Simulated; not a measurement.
**Quasi-harmonic thermodynamics of EuO (Fm-3m)**

How much does EuO expand with temperature?

Method: DFT PBE+U, scalar-relativistic, plane waves, PAW.

## (1) The starting structure

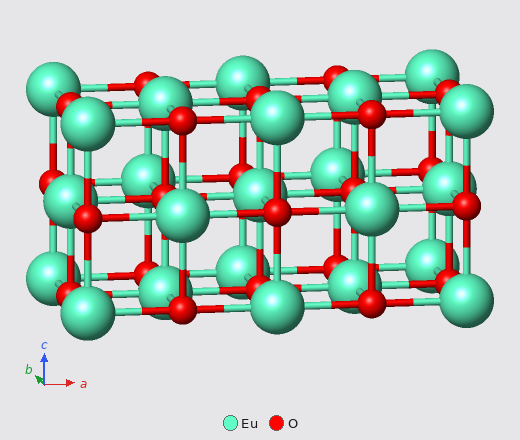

The cell as given, slightly off an axis (europium green, oxygen red). 2×1×1 cells are drawn. This picture shows the conventional cell, with its axes. Some periodic images of atoms are drawn too.

## (2) A first coarse run

A cheap single point shows whether the cell is a metal or an insulator and how far it is from rest; that sets the k-mesh and the occupations of what follows.

Input file input.yaml:

```yaml
crystal:
  lattice:
    - [0.0, 2.57195, 2.57195]
    - [2.57195, 0.0, 2.57195]
    - [2.57195, 2.57195, 0.0]
  atoms:
    - { symbol: Eu, position: [0.0, 0.0, 0.0], spin: -7.0 }
    - { symbol: O, position: [0.5, 0.5, 0.5] }
kpoints:
  mp_grid: { grid: [6, 6, 6] }
hamiltonian:
  xc: pbe
  hubbard: { sites: [{ species: Eu, l: f, u_eff: 6.0 }] }
scf:
  occupations: { method: gaussian, width: 0.1 }
  lower_state_search: "off"
output:
  forces: true
  stress: true
  eigenvalues: true
  populations: true
magnetization:
  spin_polarized: true
```

Run with:

```sh
> dft run input.yaml --threads 4 --pin off --max-ram 8192MiB --backend cpu --events-out ev --progress --plain --runs-dir out
```

Numbers of over 12 decimals in the logs are rounded to 6 here.

Log:

```text
Eu: projections on atomic orbitals take those of the free atom [Kr 4d10] 4f7 5s2 5p6 5d0 6s2, of charge +0.00 (hamiltonian.pseudopotentials.projection_atoms); the dataset's partial waves leave at most 1.0e-3 of an orbital's norm unspanned inside its sphere
O: projections on atomic orbitals take those of the free atom [He] 2s2 2p4, of charge +0.00 (hamiltonian.pseudopotentials.projection_atoms); the dataset's partial waves leave at most 1.9e-8 of an orbital's norm unspanned inside its sphere
Engine: dft, aarch64-unknown-linux-gnu
Pseudopotentials: kind: paw
Pseudopotential: Eu, paw, valence charge 17, recommended cutoff 420 eV (normal), Eu.paw
Pseudopotential: O, paw, valence charge 6, recommended cutoff 420 eV (normal), O.paw
Functional definition: PBE
  parameter kappa = 0.804
  parameter beta = 0.066725
  exchange = pbe_x(kappa = kappa, mu = beta*pi^2/3)
  correlation = pbe_c(beta = beta)
Crystal: 2 atoms, lattice volume = 34.027 Å³
Basis set: ecut = 420 eV, 645 PW (Γ), exchange–correlation on 50×50×50 points (8 copies of the dense FFT grid, shifted against one another)
Bands: 19, of which v1, the nominal top of the filled ones, is band 12 counted from 1 (11 counted from 0)
Symmetry: 48 space group operations
Space group: Fm-3m (ITA 225), of the structure as read, at distance tolerance 3.2e-5 Å
Magnetic group: BNS 225.116 (UNI 1618), of the structure as read, at distance tolerance 3.2e-5 Å
k-points: 16 of 216
Non-local potential: Eu, projectors of the file, l = 0: 3, l = 1: 2, l = 2: 2, l = 3: 3
Non-local potential: O, projectors of the file, l = 0: 2, l = 1: 2, l = 2: 1
PAW form: soft (Blöchl's): semilocal exchange-correlation on the pseudo side does not see the compensation charge
PAW one-centre angular grid: Eu, 590 points (default); XC on 64 Gauss nodes
PAW one-centre angular grid: O, 110 points (default); XC on 64 Gauss nodes
Initial density: superposition of atomic densities (chi_scale 0.1, normalization cell)
Starting moments: Σ|m| = 7 μB on 1 of 2 sites
Initial wavefunctions: pseudopotential atomic-orbital guess
Functional: x = pbe(κ = 0.804, μ = 0.219515), c = pbe(β = 0.066725)
SCF iter   1: F=—  HF=-9335.642295 eV  |F-HF|=—  |Δ(HF+E_count)|=         —  Δρ=3.48e-1 (↑2.74e-1 ↓3.48e-1)  dr2=7.13e0  dr2_m=2.91e1  M=-7.000 μB ∫|m|=7.203 μB  β_m=1.00  ethr=3.10e-3  ⟨swp⟩=5.3  Hψ=2460  notcnv=0
preconditioner: auto → none  [insulator: Δε(μ)=1.776 eV  Ē_g=14.883 eV  σ=0.100 eV  W_gap=1.00  n_scr=14 (ndim 8)  ℏωp=29.2 eV  f_vac=0.000  D(μ)=0.00/eV (n_scr^D=0)  ε∞_Penn≈4.8]
SCF iter   2: F=—  HF=-9327.693669 eV  |F-HF|=—  |Δ(HF+E_count)|=    7.95e0  Δρ=5.08e-2 (↑3.19e-2 ↓5.08e-2)  dr2=3.89e-1  dr2_m=3.89e-1  M=-7.000 μB ∫|m|=7.221 μB  β_m=1.00  ethr=3.10e-3  ⟨swp⟩=3.2  Hψ=1754  notcnv=0  defer=31
SCF iter   3: F=—  HF=-9330.753800 eV  |F-HF|=—  |Δ(HF+E_count)|=    3.06e0  Δρ=1.76e-2 (↑1.13e-2 ↓1.76e-2)  dr2=1.50e-1  dr2_m=1.41e-2  M=-7.000 μB ∫|m|=7.201 μB  β_m=1.00  ethr=1.69e-3  ⟨swp⟩=3.0  Hψ=1203  notcnv=0  defer=31
SCF iter   4: F=—  HF=-9333.498203 eV  |F-HF|=—  |Δ(HF+E_count)|=    2.74e0  Δρ=7.97e-3 (↑6.19e-3 ↓7.97e-3)  dr2=1.03e-2  dr2_m=1.05e-2  M=-7.000 μB ∫|m|=7.202 μB  β_m=0.30  ethr=6.53e-4  ⟨swp⟩=2.9  Hψ=1322  notcnv=0  defer=36
Mixer restart at iter 4: flushing history
spin-set hold released at iteration 4 (site moments contracting): the magnetisation degrees of freedom join the quasi-Newton model from the next iteration; the mixer history was flushed
SCF iter   5: F=—  HF=-9335.209694 eV  |F-HF|=—  |Δ(HF+E_count)|=    1.71e0  Δρ=8.25e-3 (↑8.25e-3 ↓4.40e-3)  dr2=1.38e-2  dr2_m=8.75e-3  M=-7.000 μB ∫|m|=7.197 μB  β_m=0.65  ethr=4.48e-5  ⟨swp⟩=2.6  Hψ=1284  notcnv=0  defer=41
SCF iter   6: F=—  HF=-9336.645338 eV  |F-HF|=—  |Δ(HF+E_count)|=    1.44e0  Δρ=3.02e-2 (↑3.52e-3 ↓3.02e-2)  dr2=2.76e-1  dr2_m=6.52e-2  M=-7.000 μB ∫|m|=7.188 μB  β_m=0.47  ethr=4.48e-5  ⟨swp⟩=3.9  Hψ=2085  notcnv=0  defer=54
SCF iter   7: F=—  HF=-9336.550316 eV  |F-HF|=—  |Δ(HF+E_count)|=   9.50e-2  Δρ=3.57e-3 (↑2.87e-3 ↓3.57e-3)  dr2=1.02e-3  dr2_m=2.97e-3  M=-7.000 μB ∫|m|=7.192 μB  β_m=0.59  ethr=4.48e-5  ⟨swp⟩=3.5  Hψ=1510  notcnv=0  defer=48
SCF iter   8: F=—  HF=-9336.554870 eV  |F-HF|=—  |Δ(HF+E_count)|=   4.55e-3  Δρ=2.57e-3 (↑1.97e-3 ↓2.57e-3)  dr2=4.22e-3  dr2_m=6.27e-4  M=-7.000 μB ∫|m|=7.189 μB  β_m=0.59  ethr=4.45e-6  ⟨swp⟩=2.4  Hψ=1209  notcnv=0  defer=41
SCF iter   9: F=—  HF=-9336.554150 eV  |F-HF|=—  |Δ(HF+E_count)|=   7.20e-4  Δρ=7.44e-4 (↑7.44e-4 ↓7.38e-4)  dr2=1.48e-4  dr2_m=1.34e-4  M=-7.000 μB ∫|m|=7.192 μB  β_m=0.59  ethr=4.45e-6  ⟨swp⟩=2.4  Hψ=939  notcnv=0  defer=41
SCF iter  10: F=—  HF=-9336.554169 eV  |F-HF|=—  |Δ(HF+E_count)|=   1.89e-5  Δρ=1.34e-4 (↑1.34e-4 ↓1.02e-4)  dr2=1.25e-6  dr2_m=3.93e-6  M=-7.000 μB ∫|m|=7.192 μB  β_m=0.77  ethr=6.44e-7  ⟨swp⟩=2.3  Hψ=790  notcnv=0  defer=41
SCF iter  11: F=—  HF=-9336.554172 eV  |F-HF|=—  |Δ(HF+E_count)|=   3.03e-6  Δρ=2.01e-5 (↑6.19e-6 ↓2.01e-5)  dr2=1.00e-7  dr2_m=3.41e-8  M=-7.000 μB ∫|m|=7.193 μB  β_m=0.89  ethr=5.42e-9  ⟨swp⟩=2.2  Hψ=965  notcnv=0  defer=43
SCF iter  12: F=-9336.554172 eV  HF=-9336.554172 eV  |F-HF|=1.16e-9  |Δ(HF+E_count)|=   1.15e-8  Δρ=5.73e-6 (↑3.47e-6 ↓5.73e-6)  dr2=2.74e-9  dr2_m=6.11e-9  M=-7.000 μB ∫|m|=7.193 μB  ethr=4.35e-10  ⟨swp⟩=9.1  Hψ=3198  notcnv=0
SCF 1 converged in 12 iterations: F = -9336.554172 eV  dr2 = 2.74e-9
  greatest PAW one-centre occupation: 1.000 electrons in one spin orbital (limit 2), on the Eu atom at site 0 (counted from 0), in its partial waves of l = 0
SCF converged after 12 iterations
Magnetization: -7.0000 μB (8.0000 up, 15.0000 down)
Absolute magnetization: 7.1926 μB (∫|ρ↑−ρ↓|, with the PAW one-centre terms)
Spin contamination: 0.0129 ħ² per cell (⟨S²⟩ above its minimum at these occupations)
Per-site moments (μB) at R_I (Å): [(-6.754505, 1.060929), (0.083218, 1.060929)]
Free energy (F): -9336.554172 eV
Harris-Foulkes:  -9336.554172 eV  (|F-HF|=1.16e-9)
Internal energy: -9336.554074 eV  (E = F + TS)
E sigma→0 (E₀):  -9336.554123 eV
Entropy (-TS):   -0.000098 eV (-0.049 meV/atom)
Fermi energy:    12.824884 eV
--- Per-component energies (eV) ---
  E_band       = 53.802821
  E_kinetic    = 528.067293
  E_local      = -1967.275556  (includes V_loc(G=0)·N_el)
  E_nonlocal   = 526.783060
  E_hartree    = 773.739978
  E_xc         = -252.517834
  E_vxc        = -299.045118  (∫ρ·V_xc dr)
  E_hubbard    = 0.215189  (on-site DFT+U / exact-exchange correction)
  E_vhub       = -20.474226  (the Hubbard potential's part of the band-sum identity)
  E_paw        = -6548.773696  (= ΣΔE_a)
  E_vpaw       = -261.737559  (= ΣTr[D̂ρ^β])
  E_aug_tail   = 0.002409  (compensation charges beyond the density's cutoff)
  E_ewald      = -2396.794917
  E_smearing   = -0.000098  (= −TS)
  E_closure    = -0.000000  (closes the sum)
  Σ components = -9336.554172   (vs F -9336.554172, Δ=0.00e0)
--- Forces (eV/Å), atoms counted from 1 ---
  atom   1  Eu    -0.00000000    -0.00000000     0.00000000
  atom   2  O      0.00000000    -0.00000000     0.00000000
  max |Σ_I F_I| component: 3.09e-29 eV/Å
--- Stress (GPa, compression-positive) ---
        1.766389       0.000000       0.000000
       -0.000000       1.766389       0.000000
        0.000000       0.000000       1.766389
  P = ⅓ Tr σ = 1.7664 GPa (17.664 kbar)
--- Band table (eV; the first three rows and the last of 32) ---
  k-point 0 ↑: bands = [... 8 lower, 14.7261, 16.9170, 16.9170, 16.9170, 19.2843, 19.2843, 21.1109, 22.6361, ... 3 higher]
  k-point 1 ↑: bands = [... 8 lower, 15.9263, 16.6850, 17.4632, 17.4632, 20.0038, 20.0038, 21.7742, 22.5757, ... 3 higher]
  k-point 2 ↑: bands = [... 8 lower, 16.8006, 18.3324, 18.8141, 18.8141, 21.5020, 21.5020, 22.3249, 22.4843, ... 3 higher]
  k-point 15 ↓: bands = [... 8 lower, 11.6710, 11.7478, 11.7645, 11.8347, 11.8577, 11.9051, 12.1075, 14.6914, ... 3 higher]
Occupation matrices written to <dir>
--- Löwdin populations: 2 sites ---
  site symbol       q [e]    m [muB]
     0     Eu     16.4067    -7.0966
     1      O      6.5614     0.1003
  spilling = 0.001384 (of n_electrons = 23.000000)
```

The job ended after 0.94 s (4 threads of Arm Neoverse V2, shared host; peak memory 0.31 GiB; 2.9 s of CPU time).

Reading the cycles: dr2 is the Hartree energy of the density residual (eV), the measure of convergence; HF is the Harris–Foulkes estimate of the energy, which meets the free energy F at convergence.

A gap read on the k-mesh alone can miss the band edges.

Numbers from this step:

```
magnetization          : -7.000 μB
absolute magnetization : 7.193 μB
site moments           : -6.755, 0.08322 μB
pressure               : 1.766 GPa
volume per atom        : 17.01 Å³
gap on the k-mesh      : 0.2885 eV
gap by spin            : 3.400, 0.2885 eV
```

Site moment by atom:

| atom | site moment (μB) |
| --- | --- |
| Eu1 | -6.75 |
| O2 | 0.08 |

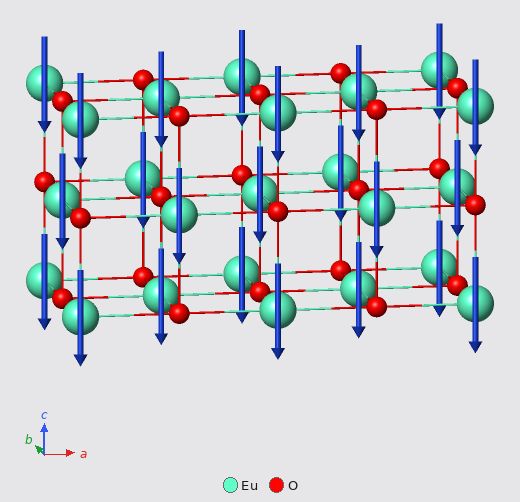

Site moment as arrows, the longest 6.75 μB. Up and down stand for the sign. Arrows give size and sign along the axis of quantisation, drawn up and down the page. 2×1×1 conventional cells are drawn. Some periodic images of atoms are drawn too.

The start is under 1.8 GPa at this level and looks like an insulator or semiconductor on this mesh.

## (3) Finding the static equilibrium

Phonons are second derivatives about a minimum, so cell and atoms are relaxed first, inside the symmetry of the start.

input.yaml, the sections that differ from step 2:

```yaml
crystal:
  lattice:
    - [0.0, 2.57195, 2.57195]
    - [2.57195, 0.0, 2.57195]
    - [2.57195, 2.57195, 0.0]
  atoms:
    - { symbol: Eu, position: [0.0, 0.0, 0.0], spin: -7.43 }
    - { symbol: O, position: [0.5, 0.5, 0.5] }
kpoints:
  mp_grid: { grid: [12, 12, 12] }
scf:
  occupations: { method: gaussian, width: 0.01 }
relax:
  adjacent_minimum: "off"
  f_tol: 0.005
  max_steps: 80
  cell: { stress_tol: 0.05 }
# hamiltonian, output, magnetization: as in step 2
```

Log:

```text
[...]
Crystal: 2 atoms, lattice volume = 34.027 Å³
Basis set: ecut = 420 eV, 645 PW (Γ), exchange–correlation on 50×50×50 points (8 copies of the dense FFT grid, shifted against one another)
Bands: 20, of which v1, the nominal top of the filled ones, is band 12 counted from 1 (11 counted from 0)
Symmetry: 48 space group operations
[...]
k-points: 72 of 1728
[...]
Starting moments: Σ|m| = 7.43 μB on 1 of 2 sites
[...]
SCF iter   1: F=—  HF=-9335.667357 eV  |F-HF|=—  |Δ(HF+E_count)|=         —  Δρ=3.37e-1 (↑2.63e-1 ↓3.37e-1)  dr2=7.16e0  dr2_m=2.68e1  M=-7.000 μB ∫|m|=7.216 μB  β_m=1.00  ethr=3.10e-3  ⟨swp⟩=5.9  Hψ=11813  notcnv=0
[...]
SCF iter  13: F=-9336.555499 eV  HF=-9336.555499 eV  |F-HF|=1.06e-10  |Δ(HF+E_count)|=   6.46e-9  Δρ=1.01e-6 (↑5.66e-7 ↓1.01e-6)  dr2=2.39e-10  dr2_m=1.42e-10  M=-7.000 μB ∫|m|=7.195 μB  ethr=1.14e-11  ⟨swp⟩=2.2  Hψ=8868  notcnv=0
SCF 1 converged in 13 iterations: F = -9336.555499 eV  dr2 = 2.39e-10
[...]
relax step   1: F+E_penalty+E_count = -9336.55549915 eV  Δ(F+E_penalty+E_count) = +0.000e0 eV  max|allowed force component| = 2.044e-29 eV/Å  Δτ_max = 0.0000 Å  P = +1.706 GPa  Ω = 34.027 Å³  (13 SCF iters, dr2 threshold 1.00e-7 eV, accepted)
Crystal: 2 atoms, lattice volume = 35.269 Å³
Basis set: ecut = 420 eV, 701 PW (Γ), exchange–correlation on 50×50×50 points (8 copies of the dense FFT grid, shifted against one another)
[...]
Starting moments: Σ|m| = 7.43 μB on 1 of 2 sites; this step starts from the density that it was given
[...]
iter 1 solved again at ethr=1.79e-5 eV; its pass at ethr=3.10e-3 eV (dr2=4.12e-3 eV) is discarded
[...]
SCF iter   7: F=-9336.552133 eV  HF=-9336.552133 eV  |F-HF|=1.33e-8  |Δ(HF+E_count)|=   1.15e-7  Δρ=1.01e-5 (↑8.60e-6 ↓1.01e-5)  dr2=1.28e-9  dr2_m=2.79e-8  M=-7.000 μB ∫|m|=7.192 μB  ethr=8.42e-11  ⟨swp⟩=5.0  Hψ=10660  notcnv=0
SCF 2 converged in 7 iterations: F = -9336.552133 eV  dr2 = 1.28e-9
relax step   2: F+E_penalty+E_count = -9336.55213288 eV  Δ(F+E_penalty+E_count) = +3.366e-3 eV  max|allowed force component| = 1.315e-29 eV/Å  Δτ_max = 0.0000 Å  P = -1.568 GPa  Ω = 35.269 Å³  energy of the carried Pulay correction = -3.526e-3 eV  (7 SCF iters, dr2 threshold 2.00e-7 eV, accepted)
Crystal: 2 atoms, lattice volume = 34.663 Å³
[...]
SCF iter   6: F=-9336.556926 eV  HF=-9336.556926 eV  |F-HF|=1.21e-8  |Δ(HF+E_count)|=   4.46e-7  Δρ=1.35e-5 (↑1.35e-5 ↓1.17e-5)  dr2=3.29e-9  dr2_m=4.85e-8  M=-7.000 μB ∫|m|=7.194 μB  ethr=8.70e-10  ⟨swp⟩=3.7  Hψ=11829  notcnv=0
the search or the solves at the SCF's close seem to have found levels that the self-consistency loop had missed (the run counts 1). By its estimate they hold under 1e-12 electrons; where the run keeps them, the occupations were computed again with them
SCF 3 converged in 6 iterations: F = -9336.556926 eV  dr2 = 3.29e-9
relax step   3: F+E_penalty+E_count = -9336.55692619 eV  Δ(F+E_penalty+E_count) = -4.793e-3 eV  max|allowed force component| = 4.339e-29 eV/Å  Δτ_max = 0.0000 Å  P = -0.045 GPa  Ω = 34.663 Å³  energy of the carried Pulay correction = -1.822e-3 eV  (6 SCF iters, dr2 threshold 2.00e-7 eV, accepted)
[...]
SCF iter   8: F=-9336.558968 eV  HF=-9336.558968 eV  |F-HF|=3.64e-12  |Δ(HF+E_count)|=  6.31e-10  Δρ=7.63e-8 (↑5.96e-8 ↓7.63e-8)  dr2=5.74e-13  dr2_m=1.27e-12  M=-7.000 μB ∫|m|=7.194 μB  ethr=1.00e-12  ⟨swp⟩=5.9  Hψ=10622  notcnv=0
SCF 4 converged in 8 iterations: F = -9336.558968 eV  dr2 = 5.74e-13
relax step   4: F+E_penalty+E_count = -9336.55896798 eV  Δ(F+E_penalty+E_count) = -2.042e-3 eV  max|allowed force component| = 6.863e-29 eV/Å  Δτ_max = 0.0000 Å  P = +0.036 GPa  Ω = 34.663 Å³  stress off target by 3.59e-2 GPa  SCF on the basis re-selected at this cell (its energy is not comparable with the rows above)  (8 SCF iters)
basis re-selected at this cell: Δ(F+E_penalty+E_count) = -2.042e-3 eV, ΔP = +0.081 GPa vs the last step (what re-selecting the basis moved, of the pressure what is left beyond the Pulay correction that the steps carried, after the strain that the cell walked since its last selection, with what the two solves' SCF thresholds leave and, on support functions, any second-order correction that the steps lacked; it is no m [...]
SCF converged after 8 iterations
Magnetization: -7.0000 μB (8.0000 up, 15.0000 down)
Absolute magnetization: 7.1935 μB (∫|ρ↑−ρ↓|, with the PAW one-centre terms)
[...]
Per-site moments (μB) at R_I (Å): [(-6.763110, 1.067500), (0.083975, 1.067500)]
Free energy (F): -9336.558968 eV
[...]
Internal energy: -9336.558968 eV  (E = F + TS)
E sigma→0 (E₀):  -9336.558968 eV
Fermi energy:    12.545886 eV
[...]
--- Stress (GPa, compression-positive) ---
        0.035850      -0.000000      -0.000000
       -0.000000       0.035850      -0.000000
       -0.000000      -0.000000       0.035850
  P = ⅓ Tr σ = 0.0359 GPa (0.359 kbar)
--- Band table (eV; the first three rows and the last of 144) ---
  k-point 0 ↑: bands = [... 8 lower, 14.3397, 16.6254, 16.6254, 16.6254, 18.9488, 18.9488, 20.8237, 22.3164, ... 4 higher]
  k-point 1 ↑: bands = [... 8 lower, 14.6785, 16.5278, 16.7631, 16.7631, 19.1358, 19.1358, 21.0415, 22.3010, ... 4 higher]
  k-point 2 ↑: bands = [... 8 lower, 15.5284, 16.3930, 17.1612, 17.1612, 19.6482, 19.6482, 21.4733, 22.2569, ... 4 higher]
  k-point 71 ↓: bands = [... 8 lower, 11.3956, 11.3956, 11.4909, 11.4909, 11.5379, 11.5727, 11.6765, 15.7866, ... 4 higher]
Occupation matrices written to <dir>
--- Relaxed structure (3 steps of the walk, 3 accepted, 1 SCFs on fresh bases) ---
  F+E_penalty+E_count = -9336.55896798 eV   max|allowed force component| = 6.863e-29 eV/Å   (the final SCF, on the basis selected at the relaxed cell)
  cell:  # Å, volume = 34.6626 Å³
    - [0, 2.587878, 2.587878]
    - [2.587878, 0, 2.587878]
    - [2.587878, 2.587878, 0]
  atoms:
    - { symbol: Eu, position: [0, 0, 0] }
    - { symbol: O, position: [0.500000, 0.500000, 0.500000] }
--- Löwdin populations: 2 sites ---
  site symbol       q [e]    m [muB]
     0     Eu     16.3971    -7.0973
     1      O      6.5704     0.1010
  spilling = 0.001414 (of n_electrons = 23.000000)
```

The job ended after 7.1 s (4 threads; peak memory 0.44 GiB).

The steps of the relaxation:

| step | energy less that of the first step (eV) | largest force component (eV/Å) | pressure (GPa) | volume (Å³) |
| --- | --- | --- | --- | --- |
| 1 | 0.0000 | 0.0000 | 1.71 | 34.03 |
| 2 | 0.0034 | 0.0000 | -1.57 | 35.27 |
| 3 | -0.0014 | 0.0000 | -0.04 | 34.66 |
| 4* | -0.0035 | 0.0000 | 0.04 | 34.66 |

Relaxation steps marked * repeat the geometry before them on a plane-wave basis chosen anew for their cell, so energy and pressure can jump there.

The run keeps the 48 symmetry operations that it works with, so distortions that break them were not tested.

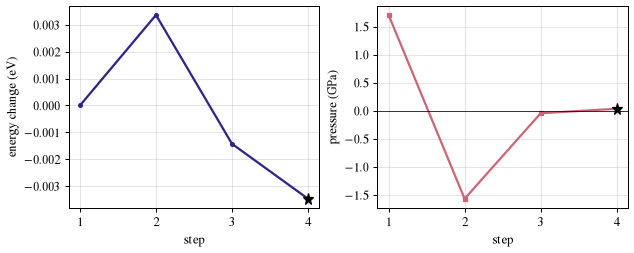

Energy and pressure along the relaxation. Stars mark steps on a basis chosen anew.

| conventional cell, symmetrised | before | after | change |
| --- | --- | --- | --- |
| a (Å) | 5.144 | 5.176 | +0.6 % |
| b (Å) | 5.144 | 5.176 | +0.6 % |
| c (Å) | 5.144 | 5.176 | +0.6 % |
| volume (Å³/atom) | 17.01 | 17.33 | +1.9 % |

The relaxed structure:

```xyz
2
Lattice="0.0000 2.5879 2.5879 2.5879 0.0000 2.5879 2.5879 2.5879 0.0000" Properties=species:S:1:pos:R:3 pbc="T T T"
Eu    0.0000    0.0000    0.0000
O     2.5879    2.5879    2.5879
```

Numbers from this step:

```yaml
absolute_magnetization: 7.194 μB
site_moments: -6.763, 0.08397 μB
pressure: 0.03585 GPa
gap_on_the_k_mesh: 0.3880 eV
volume_per_atom: 17.33 Å³
gap_by_spin: 3.427, 0.3880 eV
```

The relaxation ends with a pressure of 0.04 GPa.

## (4) Tight relaxation

The relaxation is repeated with tighter thresholds on force and stress, since phonons are sensitive to what is left; a change of mesh or smearing in the input moves the cell too.

input.yaml, the sections that differ from step 3:

```yaml
crystal:
  lattice:
    - [0.0, 2.587878361, 2.587878361]
    - [2.587878361, 0.0, 2.587878361]
    - [2.587878361, 2.587878361, 0.0]
  atoms:
    - { symbol: Eu, position: [0.0, 0.0, 0.0], spin: -7.44 }
    - { symbol: O, position: [0.5, 0.5, 0.5] }
relax:
  adjacent_minimum: "off"
  f_tol: 0.001
  max_steps: 60
  cell: { stress_tol: 0.01 }
# kpoints, hamiltonian, scf, output, magnetization: as in step 3
```

Log:

```text
[...]
Crystal: 2 atoms, lattice volume = 34.663 Å³
Basis set: ecut = 420 eV, 645 PW (Γ), exchange–correlation on 50×50×50 points (8 copies of the dense FFT grid, shifted against one another)
Bands: 20, of which v1, the nominal top of the filled ones, is band 12 counted from 1 (11 counted from 0)
Symmetry: 48 space group operations
[...]
cell:  # Å, volume = 34.6764 Å³
    - [0, 2.588222, 2.588222]
    - [2.588222, 0, 2.588222]
    - [2.588222, 2.588222, 0]
  atoms:
    - { symbol: Eu, position: [0, 0, 0] }
    - { symbol: O, position: [0.5, 0.5, 0.5] }
--- Löwdin populations: 2 sites ---
  site symbol       q [e]    m [muB]
     0     Eu     16.3968    -7.0973
     1      O      6.5706     0.1010
  spilling = 0.001415 (of n_electrons = 23.000000)
[key lines of the parts left out:]
SCF converged after 5 iterations
Magnetization: -7.0000 μB (8.0000 up, 15.0000 down)
Free energy (F): -9336.558973 eV
Fermi energy:    12.540007 eV
P = ⅓ Tr σ = 0.0014 GPa (0.014 kbar)
```

The job ended after 6.6 s (4 threads; peak memory 0.43 GiB; 23 s of CPU time).

Little changed from the start: no atom moved by 0.005 Å and no cell edge by 0.1 %.

Numbers from this step:

* site moments: -6.763, 0.08396 μB
* pressure: 0.001429 GPa
* gap on the k-mesh: 0.3901 eV
* volume per atom: 17.34 Å³
* gap by spin: 3.428, 0.3901 eV

The residual pressure is 0.0014 GPa, small enough for phonons.

(Continued in part 2 of 3.)

[Logs are printed without paths, hosts, clocks, repeated set-up lines and the standing remarks that a program may print on its own settings, such as how far it seeks lower states.]

[Hosts, paths, dates, database ids (printed as entryN), source tags and the programs' standing remarks are cut or masked in the printed files.]

[A step with changed settings may run another functional than the one named; its input shows which.]
